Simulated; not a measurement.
# BPH (quartet): wB97M-V, B2PLYP over vertical spin and charge gaps, def2-QZVPP

Aim: run BPH (quartet) with these functionals over vertical spin and charge gaps, and hold them against the top wave-function level at the same points.

Program: an electronic-structure code, Gaussian basis. Level of theory: def2-QZVPP, all electrons in the functionals, frozen cores in the correlation of double hybrids and RPA. These are calculated values, not measurements.

To be run: wB97M-V, B2PLYP, at charge 0, quartet; charge 0, doublet; charge 0, sextet; charge 1, triplet; charge 1, quintet.

## 1. The system

The geometry is a PBE0/def2-TZVP stationary point (not a proven minimum).

3 atoms, charge 0, spin multiplicity 4.

Atoms are counted from 1 here; the program's logs count them from 0.

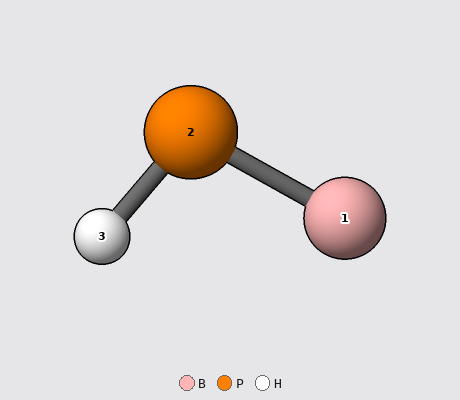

The structure; boron pink, phosphorus orange, hydrogen white; atoms are numbered from 1 in the order of the file.

Geometry (Å):

```
atom   x (Å)    y (Å)    z (Å)
  B1  0.0000   0.0866   1.3928
  P2  0.0000  -0.0729  -0.4582
  H3  0.0000   1.3116  -0.8601
```

No dispersion term is added; wB97M-V holds VV10 nonlocal correlation.

The geometry shown and the zero of energy belong to the point charge 0, quartet. The yardstick, UCCSD(T), and other wave-function levels (R restricted, U unrestricted, valence and pair active spaces) come from earlier runs.

## 2. wB97M-V, charge 0, quartet

File in.yaml:

```yaml
crystal:
  periodic: [false, false, false]
  atoms:
    - {symbol: B, position_ang: [0.000000, 0.086612, 1.392821]}
    - {symbol: P, position_ang: [0.000000, -0.072913, -0.458159]}
    - {symbol: H, position_ang: [0.000000, 1.311623, -0.860062]}
basis:
  gaussian: {orbitals: "def2-QZVPP.json"}
magnetization: {spin_polarized: true, initial_magnetization: 3}
hamiltonian: {xc: {name: wB97M-V}}
output: {orbitals: {seedname: orbitals}}
```

The run is started by

```bash
$ dft run in.yaml --threads 1 --pin off --events-out ev --progress --plain --max-ram 2393MiB
```

The program printed:

```text
Functional definition: wB97M-V
  name "wB97M-V"
  cite "Mardirossian & Head-Gordon, J. Chem. Phys. 144, 214110 (2016) doi:10.1063/1.4952647"
  cite "Becke, J. Chem. Phys. 107, 8554 (1997) doi:10.1063/1.475007"
  cite "Vydrov & Van Voorhis, J. Chem. Phys. 133, 244103 (2010) doi:10.1063/1.3521275"
  # Of w^i u^j: cxij and so on, Table III.
  parameter omega = 0.3/bohr
  parameter cx = 0.15
  parameter cx01 = 1.007
  parameter cx10 = 0.259
  parameter css00 = 0.443
  parameter css04 = -1.437
  parameter css10 = -4.535
  parameter css20 = -3.390
  parameter css43 = 4.278
  parameter cos00 = 1.000
  parameter cos10 = 1.358
  parameter cos20 = 2.924
  parameter cos21 = -8.812
  parameter cos60 = -1.390
  parameter cos61 = 9.142
  parameter b = 6.0
  parameter c = 0.01
  gx(w, u) = 1 - cx + cx01*u + cx10*w
  gss(w, u) = css00 + css04*u^4 + css10*w + css20*w^2 + css43*w^4*u^3
  gos(w, u) = cos00 + cos10*w + (cos20 + cos21*u)*w^2 + (cos60 + cos61*u)*w^6
  exchange = spin_sum(e_x_unif_sr(omega)*gx(b97_w, b97_u_x)) + cx*exact_x_sr(omega) + exact_x_lr(omega)
  correlation = spin_sum(e_c_pw_mod_same_spin*gss(b97_w, b97_u_same))
      + integral(e_c_pw_mod_opposite_spin*gos(b97_w_opposite, b97_u_opposite)) + vv10(b, c)
601 factors; their error is unknown
151 factors; integrals over basis functions are off by at most 2.0e-5 eV
mean field evaluation 1: about -9974.4137 eV, gradient 6.9e0 eV
mean field evaluation 2: about -9974.8929 eV, gradient 3.1e0 eV
mean field evaluation 4: about -9975.0916 eV, gradient 8.6e-1 eV
mean field evaluation 8: about -9975.1299 eV, gradient 4.9e-2 eV
mean field evaluation 16: about -9975.1376 eV, gradient 1.9e-4 eV
mean field -9975.13762872 eV, -366.5795464643 hartree, gradient 4.2e-5 eV, S^2 3.753288; 1 other end points of the search recorded, 0 dependent functions left out
reference -9975.13766829 eV, -366.5795479183 hartree; 12, 9 occupied and 145, 148 virtual orbitals, 601 factors
Total energy: -9975.13766829 eV, -366.5795479183 hartree
```

Run time: 27 s. Hardware: 1 thread of Arm Neoverse V1, shared host; peak memory 0.42 GiB.

From the report: ⟨S²⟩ of the determinant 3.753 (pure quartet: 3.75).

## 3. wB97M-V, charge 0, doublet

in.yaml, as its differences from that of step 2:

```diff
@@ -8,3 +8,3 @@
   gaussian: {orbitals: "def2-QZVPP.json"}
-magnetization: {spin_polarized: true, initial_magnetization: 3}
+magnetization: {spin_polarized: true, initial_magnetization: 1}
 hamiltonian: {xc: {name: wB97M-V}}
```

The command is unchanged.

The program printed:

```text
Functional definition: wB97M-V
  name "wB97M-V"
  cite "Mardirossian & Head-Gordon, J. Chem. Phys. 144, 214110 (2016) doi:10.1063/1.4952647"
  cite "Becke, J. Chem. Phys. 107, 8554 (1997) doi:10.1063/1.475007"
  cite "Vydrov & Van Voorhis, J. Chem. Phys. 133, 244103 (2010) doi:10.1063/1.3521275"
  # Of w^i u^j: cxij and so on, Table III.
  parameter omega = 0.3/bohr
  parameter cx = 0.15
  parameter cx01 = 1.007
  parameter cx10 = 0.259
  parameter css00 = 0.443
  parameter css04 = -1.437
  parameter css10 = -4.535
  parameter css20 = -3.390
  parameter css43 = 4.278
  parameter cos00 = 1.000
  parameter cos10 = 1.358
  parameter cos20 = 2.924
  parameter cos21 = -8.812
  parameter cos60 = -1.390
  parameter cos61 = 9.142
  parameter b = 6.0
  parameter c = 0.01
  gx(w, u) = 1 - cx + cx01*u + cx10*w
  gss(w, u) = css00 + css04*u^4 + css10*w + css20*w^2 + css43*w^4*u^3
  gos(w, u) = cos00 + cos10*w + (cos20 + cos21*u)*w^2 + (cos60 + cos61*u)*w^6
  exchange = spin_sum(e_x_unif_sr(omega)*gx(b97_w, b97_u_x)) + cx*exact_x_sr(omega) + exact_x_lr(omega)
  correlation = spin_sum(e_c_pw_mod_same_spin*gss(b97_w, b97_u_same))
      + integral(e_c_pw_mod_opposite_spin*gos(b97_w_opposite, b97_u_opposite)) + vv10(b, c)
601 factors; their error is unknown
151 factors; integrals over basis functions are off by at most 2.0e-5 eV
mean field evaluation 1: about -9975.8989 eV, gradient 9.6e0 eV
mean field evaluation 2: about -9976.1498 eV, gradient 9.6e0 eV
mean field evaluation 4: about -9976.7495 eV, gradient 8.5e-1 eV
mean field evaluation 8: about -9976.7881 eV, gradient 1.4e-1 eV
mean field evaluation 16: about -9976.7976 eV, gradient 1.6e-3 eV
mean field -9976.79762190 eV, -366.6405500885 hartree, gradient 4.2e-5 eV, S^2 0.767347; 1 other end points of the search recorded, 0 dependent functions left out
reference -9976.79766216 eV, -366.6405515680 hartree; 11, 10 occupied and 146, 147 virtual orbitals, 601 factors
Total energy: -9976.79766216 eV, -366.6405515680 hartree
```

It took 29 s on 1 thread of Arm Neoverse V1, shared host; peak memory 0.42 GiB.

From the report: ⟨S²⟩ of the determinant 0.767 (pure doublet: 0.75).

From charge 0, quartet: -160.2 kJ/mol.

## 4. wB97M-V, charge 0, sextet

in.yaml, as its differences from that of step 3:

```diff
@@ -8,3 +8,3 @@
   gaussian: {orbitals: "def2-QZVPP.json"}
-magnetization: {spin_polarized: true, initial_magnetization: 1}
+magnetization: {spin_polarized: true, initial_magnetization: 5}
 hamiltonian: {xc: {name: wB97M-V}}
```

Same command.

The program printed:

```text
Functional definition: wB97M-V
  name "wB97M-V"
  cite "Mardirossian & Head-Gordon, J. Chem. Phys. 144, 214110 (2016) doi:10.1063/1.4952647"
  cite "Becke, J. Chem. Phys. 107, 8554 (1997) doi:10.1063/1.475007"
  cite "Vydrov & Van Voorhis, J. Chem. Phys. 133, 244103 (2010) doi:10.1063/1.3521275"
  # Of w^i u^j: cxij and so on, Table III.
  parameter omega = 0.3/bohr
  parameter cx = 0.15
  parameter cx01 = 1.007
  parameter cx10 = 0.259
  parameter css00 = 0.443
  parameter css04 = -1.437
  parameter css10 = -4.535
  parameter css20 = -3.390
  parameter css43 = 4.278
  parameter cos00 = 1.000
  parameter cos10 = 1.358
  parameter cos20 = 2.924
  parameter cos21 = -8.812
  parameter cos60 = -1.390
  parameter cos61 = 9.142
  parameter b = 6.0
  parameter c = 0.01
  gx(w, u) = 1 - cx + cx01*u + cx10*w
  gss(w, u) = css00 + css04*u^4 + css10*w + css20*w^2 + css43*w^4*u^3
  gos(w, u) = cos00 + cos10*w + (cos20 + cos21*u)*w^2 + (cos60 + cos61*u)*w^6
  exchange = spin_sum(e_x_unif_sr(omega)*gx(b97_w, b97_u_x)) + cx*exact_x_sr(omega) + exact_x_lr(omega)
  correlation = spin_sum(e_c_pw_mod_same_spin*gss(b97_w, b97_u_same))
      + integral(e_c_pw_mod_opposite_spin*gos(b97_w_opposite, b97_u_opposite)) + vv10(b, c)
601 factors; their error is unknown
151 factors; integrals over basis functions are off by at most 2.0e-5 eV
mean field evaluation 1: about -9968.6042 eV, gradient 1.5e1 eV
mean field evaluation 2: about -9969.8441 eV, gradient 9.4e0 eV
mean field evaluation 4: about -9970.5406 eV, gradient 9.9e-1 eV
mean field evaluation 8: about -9970.6037 eV, gradient 1.4e-1 eV
mean field evaluation 16: about -9970.6130 eV, gradient 6.7e-4 eV
mean field -9970.61298652 eV, -366.4132689302 hartree, gradient 7.0e-5 eV, S^2 8.751325; 0 other end points of the search recorded, 0 dependent functions left out
reference -9970.61302475 eV, -366.4132703354 hartree; 13, 8 occupied and 144, 149 virtual orbitals, 601 factors
Total energy: -9970.61302475 eV, -366.4132703354 hartree
```

It took 13 s on 1 thread of Arm Neoverse V1, shared host; peak memory 0.32 GiB.

From the report: ⟨S²⟩ of the determinant 8.751 (pure sextet: 8.75).

From charge 0, quartet: +436.6 kJ/mol.

## 5. wB97M-V, charge 1, triplet

in.yaml, as its differences from that of step 4:

```diff
@@ -8,3 +8,4 @@
   gaussian: {orbitals: "def2-QZVPP.json"}
-magnetization: {spin_polarized: true, initial_magnetization: 5}
+total_charge: 1
+magnetization: {spin_polarized: true, initial_magnetization: 2}
 hamiltonian: {xc: {name: wB97M-V}}
```

Same command.

The program printed:

```text
Functional definition: wB97M-V
  name "wB97M-V"
  cite "Mardirossian & Head-Gordon, J. Chem. Phys. 144, 214110 (2016) doi:10.1063/1.4952647"
  cite "Becke, J. Chem. Phys. 107, 8554 (1997) doi:10.1063/1.475007"
  cite "Vydrov & Van Voorhis, J. Chem. Phys. 133, 244103 (2010) doi:10.1063/1.3521275"
  # Of w^i u^j: cxij and so on, Table III.
  parameter omega = 0.3/bohr
  parameter cx = 0.15
  parameter cx01 = 1.007
  parameter cx10 = 0.259
  parameter css00 = 0.443
  parameter css04 = -1.437
  parameter css10 = -4.535
  parameter css20 = -3.390
  parameter css43 = 4.278
  parameter cos00 = 1.000
  parameter cos10 = 1.358
  parameter cos20 = 2.924
  parameter cos21 = -8.812
  parameter cos60 = -1.390
  parameter cos61 = 9.142
  parameter b = 6.0
  parameter c = 0.01
  gx(w, u) = 1 - cx + cx01*u + cx10*w
  gss(w, u) = css00 + css04*u^4 + css10*w + css20*w^2 + css43*w^4*u^3
  gos(w, u) = cos00 + cos10*w + (cos20 + cos21*u)*w^2 + (cos60 + cos61*u)*w^6
  exchange = spin_sum(e_x_unif_sr(omega)*gx(b97_w, b97_u_x)) + cx*exact_x_sr(omega) + exact_x_lr(omega)
  correlation = spin_sum(e_c_pw_mod_same_spin*gss(b97_w, b97_u_same))
      + integral(e_c_pw_mod_opposite_spin*gos(b97_w_opposite, b97_u_opposite)) + vv10(b, c)
601 factors; their error is unknown
151 factors; integrals over basis functions are off by at most 2.0e-5 eV
mean field evaluation 1: about -9966.6389 eV, gradient 1.3e1 eV
mean field evaluation 2: about -9967.3313 eV, gradient 8.2e0 eV
mean field evaluation 4: about -9967.6819 eV, gradient 7.4e-1 eV
mean field evaluation 8: about -9967.7091 eV, gradient 8.2e-2 eV
mean field evaluation 16: about -9967.7168 eV, gradient 7.1e-4 eV
mean field -9967.71684763 eV, -366.3068377892 hartree, gradient 4.9e-5 eV, S^2 2.003975; 0 other end points of the search recorded, 0 dependent functions left out
reference -9967.71688926 eV, -366.3068393192 hartree; 11, 9 occupied and 146, 148 virtual orbitals, 601 factors
Total energy: -9967.71688926 eV, -366.3068393192 hartree
```

Run time: 12 s. Hardware: 1 thread of Arm Neoverse V1, shared host; peak memory 0.32 GiB.

From the report: ⟨S²⟩ of the determinant 2.004 (pure triplet: 2.00).

From charge 0, quartet: +716.0 kJ/mol.

## 6. wB97M-V, charge 1, quintet

in.yaml, as its differences from that of step 5:

```diff
@@ -9,3 +9,3 @@
 total_charge: 1
-magnetization: {spin_polarized: true, initial_magnetization: 2}
+magnetization: {spin_polarized: true, initial_magnetization: 4}
 hamiltonian: {xc: {name: wB97M-V}}
```

Launched as before.

The program printed:

```text
Functional definition: wB97M-V
  name "wB97M-V"
  cite "Mardirossian & Head-Gordon, J. Chem. Phys. 144, 214110 (2016) doi:10.1063/1.4952647"
  cite "Becke, J. Chem. Phys. 107, 8554 (1997) doi:10.1063/1.475007"
  cite "Vydrov & Van Voorhis, J. Chem. Phys. 133, 244103 (2010) doi:10.1063/1.3521275"
  # Of w^i u^j: cxij and so on, Table III.
  parameter omega = 0.3/bohr
  parameter cx = 0.15
  parameter cx01 = 1.007
  parameter cx10 = 0.259
  parameter css00 = 0.443
  parameter css04 = -1.437
  parameter css10 = -4.535
  parameter css20 = -3.390
  parameter css43 = 4.278
  parameter cos00 = 1.000
  parameter cos10 = 1.358
  parameter cos20 = 2.924
  parameter cos21 = -8.812
  parameter cos60 = -1.390
  parameter cos61 = 9.142
  parameter b = 6.0
  parameter c = 0.01
  gx(w, u) = 1 - cx + cx01*u + cx10*w
  gss(w, u) = css00 + css04*u^4 + css10*w + css20*w^2 + css43*w^4*u^3
  gos(w, u) = cos00 + cos10*w + (cos20 + cos21*u)*w^2 + (cos60 + cos61*u)*w^6
  exchange = spin_sum(e_x_unif_sr(omega)*gx(b97_w, b97_u_x)) + cx*exact_x_sr(omega) + exact_x_lr(omega)
  correlation = spin_sum(e_c_pw_mod_same_spin*gss(b97_w, b97_u_same))
      + integral(e_c_pw_mod_opposite_spin*gos(b97_w_opposite, b97_u_opposite)) + vv10(b, c)
601 factors; their error is unknown
151 factors; integrals over basis functions are off by at most 2.0e-5 eV
mean field evaluation 1: about -9963.1536 eV, gradient 1.3e1 eV
mean field evaluation 2: about -9963.9983 eV, gradient 5.3e0 eV
mean field evaluation 4: about -9964.1843 eV, gradient 6.7e-1 eV
mean field evaluation 8: about -9964.2070 eV, gradient 8.7e-2 eV
mean field evaluation 16: about -9964.2151 eV, gradient 2.5e-4 eV
mean field -9964.21506066 eV, -366.1781494919 hartree, gradient 3.4e-5 eV, S^2 6.001462; 1 other end points of the search recorded, 0 dependent functions left out
reference -9964.21510364 eV, -366.1781510712 hartree; 12, 8 occupied and 145, 149 virtual orbitals, 601 factors
Total energy: -9964.21510364 eV, -366.1781510712 hartree
```

Wall time 25 s (1 thread of Arm Neoverse V1, shared host); peak memory 0.41 GiB.

From the report: ⟨S²⟩ of the determinant 6.001 (pure quintet: 6.00).

From charge 0, quartet: +1053.9 kJ/mol.

[end of part 1 of 2]
